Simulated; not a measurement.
Ca₃PbO: geometry relaxation (part 1 of 2)

The run: geometry relaxation of Ca₃PbO (5 atoms in the cell). Method and program: DFT r2SCAN, scalar-relativistic, plane waves, PAW, no spin polarisation.

The structure derives from an entry of the Crystallography Open Database. It belongs to a series of runs on one base structure; here: biaxial strain in the a-b plane, c and atoms relaxed: -1.0 %. Figures and captions count atoms from 1; the log counts them from 0 in places.

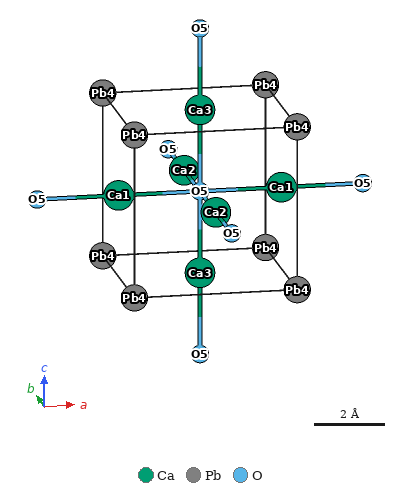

**Figure 1.** The input geometry (ball-and-stick view of the cell of the calculation, seen slightly off an axis; bonded neighbours outside the cell are drawn too; atoms are numbered from 1 in the order of the input). An atom can appear more than once, as a periodic image.

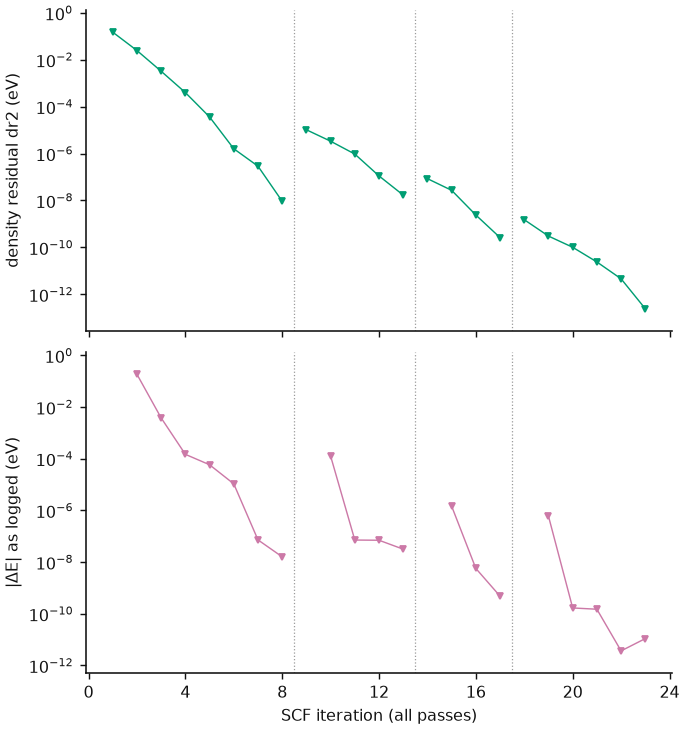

**Figure 2.** Convergence of the self-consistent field: density residual dr2 and size of the energy change against the SCF iteration. The dotted lines part the SCF passes of the relaxation: geometry steps, rejected trials and re-solves on a re-selected basis. The passes take 8, 5, 4 and 6 iterations.

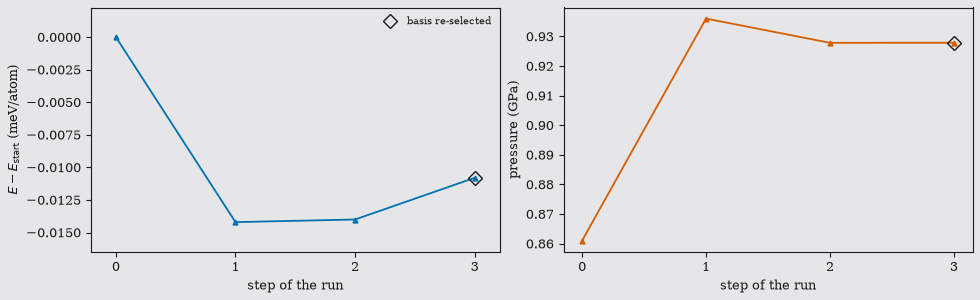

**Figure 3.** Progress of the relaxation, step by step (the first geometry is step 0 here and step 1 in the log). Over 2 geometry steps the energy falls by next to nothing (0.0 meV per atom). All forces vanish by symmetry, so only the cell relaxes. The pressure goes from 0.86 to 0.93 GPa. No atom moves by more than 0.005 Å relative to the cell. The volume changes by −0.1 %, with a = b stay at 4.788 Å, c 4.866 → 4.860 Å (−0.1 %). The space group stays P4/mmm (No. 123). A last SCF at the same geometry on a re-selected plane-wave basis shifts the energy by +0.0 meV per atom. (Atoms are counted from 1 in the order of the input.)

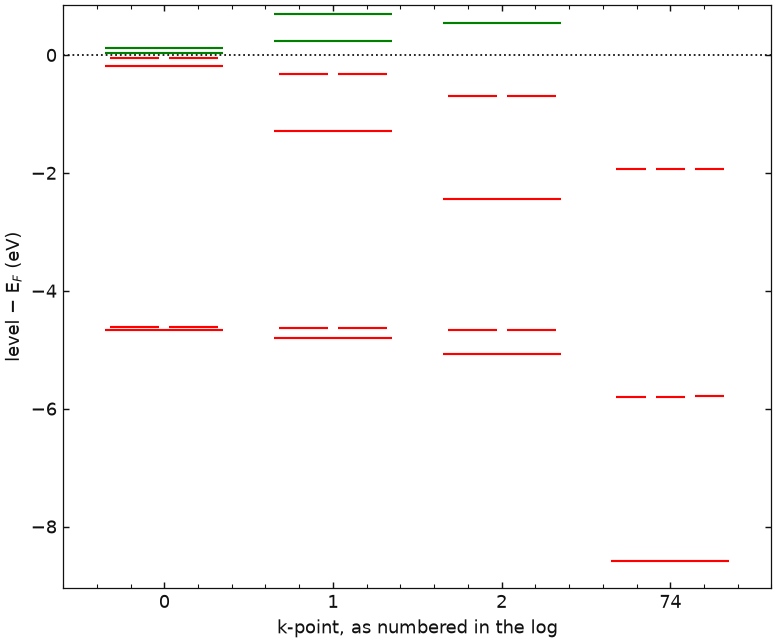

**Figure 4.** Kohn–Sham levels near the Fermi level (dotted) at the few k-points that the log prints; levels within 0.02 eV of each other stand side by side. Among these points the highest filled and lowest empty levels are 0.08 eV apart, which is the gap on the mesh.

These pictures come from the run below.

The input
```yaml
crystal:
  lattice:
    - [4.7884464248, 0.0, 0.0]
    - [0.0, 4.7884464248, 0.0]
    - [0.0, 0.0, 4.8658354579]
  atoms:
    - { symbol: Ca, position: [0.0, 0.5, 0.5] }
    - { symbol: Ca, position: [0.5, 0.0, 0.5] }
    - { symbol: Ca, position: [0.5, 0.5, 0.0] }
    - { symbol: Pb, position: [0.0, 0.0, 0.0] }
    - { symbol: O, position: [0.5, 0.5, 0.5] }
basis:
  ecutwfc: 500
kpoints:
  mp_grid: { grid: [8, 8, 8] }
hamiltonian:
  xc: r2scan
scf:
  occupations: { method: gaussian, width: 0.01 }
output:
  forces: true
  stress: true
  eigenvalues: true
relax:
  adjacent_minimum: "off"
  f_tol: 0.008
  max_steps: 40
  cell: { stress_tol: 0.015, fix: [a, b, gamma] }
```

Launched with:
```bash
dft run input.yaml --threads 1 --pin off --max-ram 2560MiB --backend cpu --events-out ev --progress --plain --runs-dir out
```

Output
```
Engine: dft, aarch64-unknown-linux-gnu
Pseudopotentials: kind: paw
Pseudopotential: Ca, paw, valence charge 10, recommended cutoff 500 eV (meta_gga), Ca.paw
Pseudopotential: Pb, paw, valence charge 14, recommended cutoff 500 eV (meta_gga), Pb.paw
Pseudopotential: O, paw, valence charge 6, recommended cutoff 500 eV (meta_gga), O.paw
Functional definition: r2SCAN
  parameter k0 = 0.174
  parameter k1 = 0.065
  parameter a1 = 4.9479
  exchange = r2scan_x(k0 = k0, k1 = k1, a1 = a1)
  correlation = r2scan_c
Crystal: 5 atoms, lattice volume = 111.570 Å³
Basis set: ecut = 500 eV, 2849 PW (Γ), exchange–correlation on 144×144×144 points (64 copies of the dense FFT grid, shifted against one another)
Bands: 30, of which v1, the nominal top of the filled ones, is band 25 counted from 1 (24 counted from 0)
Symmetry: 16 space group operations
Space group: P4/mmm (ITA 123), of the structure as read, at distance tolerance 4.8e-5 Å
k-points: 75 of 512
Non-local potential: Ca, projectors of the file, l = 0: 3, l = 1: 2, l = 2: 2
Non-local potential: Pb, projectors of the file, l = 0: 2, l = 1: 2, l = 2: 2, l = 3: 2
Non-local potential: O, projectors of the file, l = 0: 2, l = 1: 2, l = 2: 1
PAW form: soft (Blöchl's): semilocal exchange-correlation on the pseudo side does not see the compensation charge
PAW frozen core: Ca, regenerated for the run's functional (the file was generated under x = pbe(κ = 0.804, μ = 0.2195149727645171), c = pbe(β = 0.06672455060314922))
PAW frozen core: Pb, regenerated for the run's functional (the file was generated under x = pbe(κ = 0.804, μ = 0.2195149727645171), c = pbe(β = 0.06672455060314922))
PAW frozen core: O, regenerated for the run's functional (the file was generated under x = pbe(κ = 0.804, μ = 0.2195149727645171), c = pbe(β = 0.06672455060314922))
PAW one-centre angular grid: Ca, 302 points (default); XC on 160 Gauss nodes
PAW one-centre angular grid: Pb, 590 points (default); XC on 160 Gauss nodes
PAW one-centre angular grid: O, 302 points (default); XC on 160 Gauss nodes
Initial density: superposition of atomic densities (neutral atoms: chi_scale 0, normalization atom), corrected by the library's trained network
Initial wavefunctions: pseudopotential atomic-orbital guess
Functional: x = r2scan, c = r2scan; τ floored in thin density (d = 2e-4 eV/Å³)
SCF iter   1: F=—  HF=-17960.491356 eV  |F-HF|=—  |Δ(HF+E_count)|=         —  Δρ=9.32e-3  dr2=1.49e-1  dr2_τ=8.35e-2  ethr=1.77e-3  ⟨swp⟩=10.1  Hψ=11798  notcnv=0
preconditioner: auto → Resta (q_TF=auto, 2.387 Å⁻¹)  ε∞=3.1  [insulator: Δε(μ)=0.177 eV  Ē_g=11.774 eV  σ=0.010 eV  W_gap=1.00  n_scr=26 (ndim 8)  ℏωp=17.2 eV  f_vac=0.000  D(μ)=0.00/eV (n_scr^D=0)  ε∞_Penn≈3.1]
SCF iter   2: F=—  HF=-17960.675396 eV  |F-HF|=—  |Δ(HF+E_count)|=   1.84e-1  Δρ=4.24e-3  dr2=2.46e-2  dr2_τ=2.25e-3  ethr=2.99e-4  ⟨swp⟩=3.1  Hψ=4368  notcnv=0  defer=75
SCF iter   3: F=—  HF=-17960.671625 eV  |F-HF|=—  |Δ(HF+E_count)|=   3.77e-3  Δρ=1.45e-3  dr2=3.22e-3  dr2_τ=4.31e-4  ethr=4.92e-5  ⟨swp⟩=4.1  Hψ=4653  notcnv=0  defer=75
SCF iter   4: F=—  HF=-17960.671478 eV  |F-HF|=—  |Δ(HF+E_count)|=   1.47e-4  Δρ=6.92e-4  dr2=3.97e-4  dr2_τ=6.40e-5  ethr=6.45e-6  ⟨swp⟩=2.3  Hψ=3473  notcnv=0  defer=75
SCF iter   5: F=—  HF=-17960.671536 eV  |F-HF|=—  |Δ(HF+E_count)|=   5.81e-5  Δρ=1.68e-4  dr2=3.62e-5  dr2_τ=2.21e-6  ethr=7.93e-7  ⟨swp⟩=2.0  Hψ=3447  notcnv=0  defer=75
SCF iter   6: F=—  HF=-17960.671547 eV  |F-HF|=—  |Δ(HF+E_count)|=   1.06e-5  Δρ=3.31e-5  dr2=1.60e-6  dr2_τ=9.26e-8  ethr=7.24e-8  ⟨swp⟩=2.0  Hψ=3218  notcnv=0  defer=74
SCF iter   7: F=—  HF=-17960.671547 eV  |F-HF|=—  |Δ(HF+E_count)|=   7.19e-8  Δρ=1.31e-5  dr2=2.89e-7  dr2_τ=7.50e-9  ethr=3.21e-9  ⟨swp⟩=2.0  Hψ=2669  notcnv=0  defer=74
SCF iter   8: F=-17960.671547 eV  HF=-17960.671547 eV  |F-HF|=2.84e-9  |Δ(HF+E_count)|=   1.59e-8  Δρ=2.74e-6  dr2=9.23e-9  dr2_τ=5.44e-10  ethr=2.00e-10  ⟨swp⟩=11.2  Hψ=10087  notcnv=0
SCF 1 converged in 8 iterations: F = -17960.671547 eV  dr2 = 9.23e-9
  greatest PAW one-centre occupation: 0.995 electrons in one spin orbital (limit 2), on the Ca atom at site 0 (counted from 0), in its partial waves of l = 0
relax step   1: F+E_penalty+E_count = -17960.67154675 eV  Δ(F+E_penalty+E_count) = +0.000e0 eV  max|allowed force component| = 1.593e-29 eV/Å  Δτ_max = 0.0000 Å  P = +0.861 GPa  Ω = 111.570 Å³  fix = [a, b, gamma]  reactions: a +1.358, b +1.358 GPa  (8 SCF iters, dr2 threshold 1.00e-7 eV, accepted)
Crystal: 5 atoms, lattice volume = 111.429 Å³
Basis set: ecut = 500 eV, 2833 PW (Γ), exchange–correlation on 144×144×144 points (64 copies of the dense FFT grid, shifted against one another)
Initial density: handed on by an earlier stage of this run
Initial wavefunctions: those handed on with the density
iter 1 solved again at ethr=1.39e-8 eV; its pass at ethr=3.10e-3 eV (dr2=6.95e-6 eV) is discarded
SCF iter   1: F=—  HF=-17960.671492 eV  |F-HF|=—  |Δ(HF+E_count)|=         —  Δρ=8.24e-5  dr2=1.03e-5  dr2_τ=8.81e-5  ethr=1.39e-8  ⟨swp⟩=3.0  Hψ=14230  notcnv=0
preconditioner: auto → Resta (q_TF=auto, 2.387 Å⁻¹)  ε∞=3.3  [insulator: Δε(μ)=0.082 eV  Ē_g=11.453 eV  σ=0.010 eV  W_gap=1.00  n_scr=26 (ndim 8)  ℏωp=17.2 eV  f_vac=0.000  D(μ)=0.00/eV (n_scr^D=0)  ε∞_Penn≈3.3]
SCF iter   2: F=—  HF=-17960.671618 eV  |F-HF|=—  |Δ(HF+E_count)|=   1.26e-4  Δρ=5.18e-5  dr2=3.35e-6  dr2_τ=1.31e-7  ethr=1.39e-8  ⟨swp⟩=2.0  Hψ=4131  notcnv=0
SCF iter   3: F=—  HF=-17960.671618 eV  |F-HF|=—  |Δ(HF+E_count)|=   7.09e-8  Δρ=3.09e-5  dr2=9.48e-7  dr2_τ=1.44e-7  ethr=6.71e-9  ⟨swp⟩=2.9  Hψ=4973  notcnv=0
SCF iter   4: F=—  HF=-17960.671618 eV  |F-HF|=—  |Δ(HF+E_count)|=   6.96e-8  Δρ=1.01e-5  dr2=1.11e-7  dr2_τ=1.47e-8  ethr=1.90e-9  ⟨swp⟩=2.0  Hψ=3091  notcnv=0
SCF iter   5: F=-17960.671618 eV  HF=-17960.671618 eV  |F-HF|=2.38e-9  |Δ(HF+E_count)|=   3.14e-8  Δρ=3.79e-6  dr2=1.69e-8  dr2_τ=2.44e-9  ethr=8.79e-11  ⟨swp⟩=5.0  Hψ=8067  notcnv=0
SCF 2 converged in 5 iterations: F = -17960.671618 eV  dr2 = 1.69e-8
  greatest PAW one-centre occupation: 0.995 electrons in one spin orbital (limit 2), on the Ca atom at site 1 (counted from 0), in its partial waves of l = 0
relax step   2: F+E_penalty+E_count = -17960.67161804 eV  Δ(F+E_penalty+E_count) = -7.129e-5 eV  max|allowed force component| = 2.343e-29 eV/Å  Δτ_max = 0.0000 Å  P = +0.936 GPa  Ω = 111.429 Å³  energy of the carried Pulay correction = +2.001e-5 eV  fix = [a, b, gamma]  reactions: a +1.396, b +1.396 GPa  (5 SCF iters, dr2 threshold 4.39e-8 eV, accepted)
Crystal: 5 atoms, lattice volume = 111.444 Å³
iter 1 solved again at ethr=1.11e-10 eV; its pass at ethr=3.10e-3 eV (dr2=5.56e-8 eV) is discarded
```

The r2SCAN cell relaxation behind this (5 atoms in its input) needed 2.3 min on one thread of Arm Neoverse V1, with a peak memory of 0.71 GiB. The host was shared, and the program was a development build.
